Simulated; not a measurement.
# SiC: a one-atom displacement scan, part 3 of 3

The task, for SiC: measure how stiffly atom 3 (C) is held.

DFT PBE, scalar-relativistic, plane waves, PAW. The steps go on from the part before.

## 12. Point x = 0.300 Å

File input.yaml:

```yaml
crystal:
  lattice:
    - [3.0919867344, 0.0, 0.0]
    - [-1.5459933672, 2.6777390602, 0.0]
    - [0.0, 0.0, 5.0737646004]
  atoms:
    - { symbol: Si, position: [0.3333333333, 0.6666666667, 0.0045636718] }
    - { symbol: Si, position: [0.6666666667, 0.3333333333, 0.5045636718] }
    - { symbol: C, position: [0.4415506545, 0.745887244, 0.3804363282] }
    - { symbol: C, position: [0.6666666667, 0.3333333333, 0.8804363282] }
basis:
  ecutwfc: 420
kpoints:
  mp_grid: { grid: [12, 12, 6] }
hamiltonian:
  xc: pbe
scf:
  occupations: { method: gaussian, width: 0.05 }
output:
  forces: true
  stress: true
  eigenvalues: true
```

Launch:

```console
$ dft run input.yaml --threads 1 --pin off --max-ram 2560MiB --backend cpu --events-out ev --progress --plain --runs-dir out
```

Log (excerpt; [...] marks lines left out):

```text
[...]
SCF converged after 7 iterations
Free energy (F): -1773.609592 eV
[...]
E sigma→0 (E₀):  -1773.609592 eV
Fermi energy:    10.843923 eV
[...]
--- Forces (eV/Å), atoms counted from 1 ---
  atom   1  Si     0.44455482     0.46947594     0.20606128
  atom   2  Si     1.31758163     3.78415476     1.27058650
  atom   3  C     -1.74885854    -4.28093206    -1.44527014
  atom   4  C     -0.01326113     0.02733243    -0.03139425
[...]
--- Stress (GPa, compression-positive) ---
       -1.776885      -5.606547       0.046662
       -5.606551      14.087610       5.184101
        0.046659       5.184102       1.097142
  P = ⅓ Tr σ = 4.4693 GPa (44.693 kbar)
--- Band table (eV; the first three rows and the last of 436) ---
  k-point 0: bands = ["-6.0378", "-2.5543", "0.8300", "7.3046", "8.5509", "9.0835", "9.2928", "10.0566", "13.9918", "15.1908", "16.0454", "16.1435"]
[...]
```

Run time: 25 s. Hardware: 1 thread of Intel Xeon Platinum 8259CL at 2.50GHz (Skylake/Cascade Lake), shared host; peak memory 0.59 GiB.

## 13. Point x = -0.150 Å

Changes to input.yaml since step 12:

```diff
@@ -8,3 +8,3 @@
     - { symbol: Si, position: [0.6666666667, 0.3333333333, 0.5045636718] }
-    - { symbol: C, position: [0.4415506545, 0.745887244, 0.3804363282] }
+    - { symbol: C, position: [0.2792246727, 0.627056378, 0.3804363282] }
     - { symbol: C, position: [0.6666666667, 0.3333333333, 0.8804363282] }
```

Launch:

```console
$ dft run input.yaml --threads 1 --pin off --max-ram 2560MiB --backend cpu --events-out ev --progress --plain --runs-dir out
```

Log (excerpt; [...] marks lines left out):

```text
[...]
SCF converged after 6 iterations
Free energy (F): -1774.073813 eV
[...]
E sigma→0 (E₀):  -1774.073813 eV
Fermi energy:    10.682140 eV
[...]
--- Forces (eV/Å), atoms counted from 1 ---
  atom   1  Si    -0.23766110    -0.23029004     0.06246533
  atom   2  Si    -2.40861487    -1.80044215     0.44219807
  atom   3  C      2.65993418     2.03430775    -0.49385700
  atom   4  C     -0.01368802    -0.00359498    -0.01080353
[...]
--- Stress (GPa, compression-positive) ---
        5.889437       4.499114      -3.557944
        4.499114      -1.701696      -2.316835
       -3.557942      -2.316836       0.516586
  P = ⅓ Tr σ = 1.5681 GPa (15.681 kbar)
--- Band table (eV; the first three rows and the last of 436) ---
  k-point 0: bands = ["-6.0199", "-2.5188", "0.8259", "7.7353", "8.3989", "9.1480", "9.4665", "9.6459", "14.0711", "15.4258", "15.9966", "16.0382"]
[...]
```

Wall time 21 s (1 thread of Intel Xeon Platinum 8259CL at 2.50GHz (Skylake/Cascade Lake), shared host); peak memory 0.59 GiB.

## 14. At x = 0.525 Å

Changes to input.yaml since step 13:

```diff
@@ -8,3 +8,3 @@
     - { symbol: Si, position: [0.6666666667, 0.3333333333, 0.5045636718] }
-    - { symbol: C, position: [0.2792246727, 0.627056378, 0.3804363282] }
+    - { symbol: C, position: [0.5227136454, 0.805302677, 0.3804363282] }
     - { symbol: C, position: [0.6666666667, 0.3333333333, 0.8804363282] }
```

Launch:

```console
$ dft run input.yaml --threads 1 --pin off --max-ram 2560MiB --backend cpu --events-out ev --progress --plain --runs-dir out
```

Log (excerpt; [...] marks lines left out):

```text
[...]
SCF converged after 6 iterations
Free energy (F): -1772.419830 eV
[...]
E sigma→0 (E₀):  -1772.419830 eV
Fermi energy:    10.818021 eV
[...]
--- Forces (eV/Å), atoms counted from 1 ---
  atom   1  Si     0.78451743     0.82792184     0.47460640
  atom   2  Si    -0.36700662     7.31490052     3.39828264
  atom   3  C     -0.41201213    -8.26996362    -3.80086236
  atom   4  C     -0.00551187     0.12715242    -0.07202980
[...]
--- Stress (GPa, compression-positive) ---
        1.607160     -11.081115      -5.447910
      -11.081125      30.292472      11.266280
       -5.447920      11.266291       3.962311
  P = ⅓ Tr σ = 11.9540 GPa (119.540 kbar)
--- Band table (eV; the first three rows and the last of 436) ---
  k-point 0: bands = ["-6.0682", "-2.6235", "0.8507", "6.7887", "8.5680", "8.9871", "9.3130", "10.4296", "13.7464", "14.7613", "16.0564", "16.4479"]
[...]
```

Run time: 24 s. Hardware: 1 thread of Intel Xeon Platinum 8259CL at 2.50GHz (Skylake/Cascade Lake), shared host; peak memory 0.59 GiB.

## 15. Changed: mp_grid.grid [8, 8, 4], mp_grid.shift [0.5, 0.5, 0.5]

Changes to input.yaml since step 14:

```diff
@@ -13,3 +13,3 @@
 kpoints:
-  mp_grid: { grid: [12, 12, 6] }
+  mp_grid: { grid: [8, 8, 4], shift: [0.5, 0.5, 0.5] }
 hamiltonian:
@@ -20,3 +20,3 @@
   forces: true
+  eigenvalues: true
   stress: true
-  eigenvalues: true
```

Launch:

```console
$ dft run input.yaml --threads 1 --pin off --max-ram 2560MiB --backend cpu --events-out ev --progress --plain --runs-dir out
```

Log (excerpt; [...] marks lines left out):

```text
Warning: RAYON_NUM_THREADS=1 ignored (pool sized by the plan → 1); use --threads N
[...]
[... 4 set-up lines as earlier in the session ...]
[...]
Crystal: 4 atoms, lattice volume = 42.008 Å³
[...]
  atom   3  C     -0.41114952    -8.27097873    -3.80090551
  atom   4  C     -0.00566580     0.12601998    -0.07308054
[...]
--- Stress (GPa, compression-positive) ---
        1.600383     -11.057339      -5.444119
      -11.057349      30.292286      11.273850
       -5.444129      11.273861       3.960832
  P = ⅓ Tr σ = 11.9512 GPa (119.512 kbar)
--- Band table (eV; the first three rows and the last of 128) ---
  k-point 0: bands = ["-5.7952", "-2.7672", "1.4775", "6.3540", "7.5910", "8.4573", "8.9298", "9.8918", "14.3485", "15.2658", "15.5842", "16.6767"]
[...]
```

Run time: 6.4 s. Hardware: 1 thread of Intel Xeon Platinum 8259CL at 2.50GHz (Skylake/Cascade Lake), shared host; peak memory 0.4 GiB.

```
    run     ending  energy change  pressure (GPa)  gap (eV)  force (eV/Å)  cycles   time
step 14  converged              0            12.0      0.78          9.11       6   24 s
variant  converged  -0.1 meV/atom            12.0      1.09          9.11       6  6.4 s
```

Changing the k-point mesh moves the energy by -0.1 meV/atom, and the gap on the mesh goes from 0.78 to 1.09 eV. Sampling errors of the energy have no fixed sign. A gap read on a mesh depends on which points the mesh holds, and a coarse mesh shifts the density too. Cost: 6.4 s against 24 s.

## 16. Results of the scan

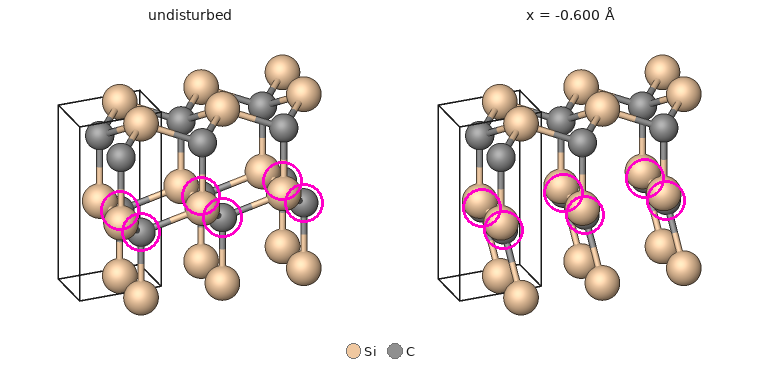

The undisturbed cell and the costliest point of the scan, at one scale, with neighbouring cells. Atom 3 and its images are ringed.

All points in order; energies are free energies above the reference cell:

```
 x (Å)  ΔE (meV/cell)  force on the moved atoms (eV/Å)  pressure (GPa)  gap on the mesh (eV)
-0.600         5721.0                           25.269            38.0                  1.36
-0.450         2754.7                           14.956            18.6                  1.54
-0.300         1065.0                            8.032             7.1                  1.80
-0.150          235.3                            3.319             1.6                  2.07
 0.000            0.0                            0.000             0.0                  2.31
 0.150          191.1                           -2.430             1.2                  1.99
 0.300          699.5                           -4.264             4.5                  1.58
 0.450         1447.1                           -5.630             9.2                  1.04
 0.525         1889.2                           -6.139            12.0                  0.78
 0.600         2364.7                           -6.517            14.9                  0.50
```

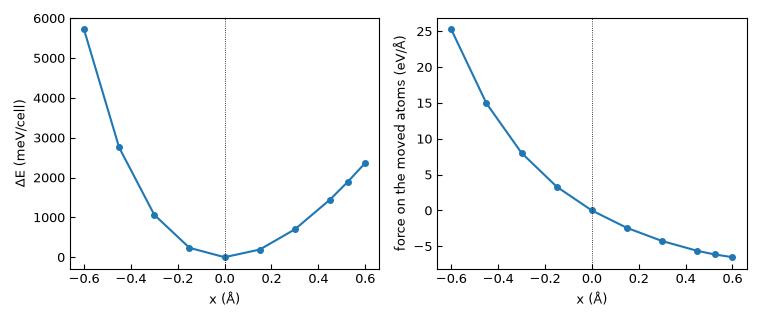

ΔE and force on the moved atoms along the scan.

## 17. What came out

What follows sums up all 3 parts.

```
                                                                                                 quantity                                                         value
                                                                    force constant along x, over ±0.150 Å                                                   19.16 eV/Å²
step 3, run with mixing.algorithm broyden, mixing.beta 0.9, mixing.ndim 2, chi_scale 0.3 (against step 2)                                                  0.0 meV/atom
   step 9, run with starting moments, mp_grid.shift [0.5, 0.5, 0.5], spin_polarized true (against step 8)   0.0 meV/atom; the gap on the mesh goes from 1.99 to 2.20 eV
                step 15, run with mp_grid.grid [8, 8, 4], mp_grid.shift [0.5, 0.5, 0.5] (against step 14)  -0.1 meV/atom; the gap on the mesh goes from 0.78 to 1.09 eV
```

In words: Near the site the force constant is 19.16 eV/Å²; for the mass of C against a rigid frame that is a vibration of about 659 cm⁻¹. The step of 0.15 Å is wide, so anharmonic terms mix in. The undisturbed cell stays the lowest of the sampled points. The well is lopsided: x = -0.600 Å costs 5721 meV against 2365 meV on the other side, and the dearer side brings atoms closer together. The gap on the mesh stays between 0.50 and 2.31 eV. Where forces pass 15 eV/Å atoms stand far too close, the PAW spheres overlap strongly and those numbers are rough.
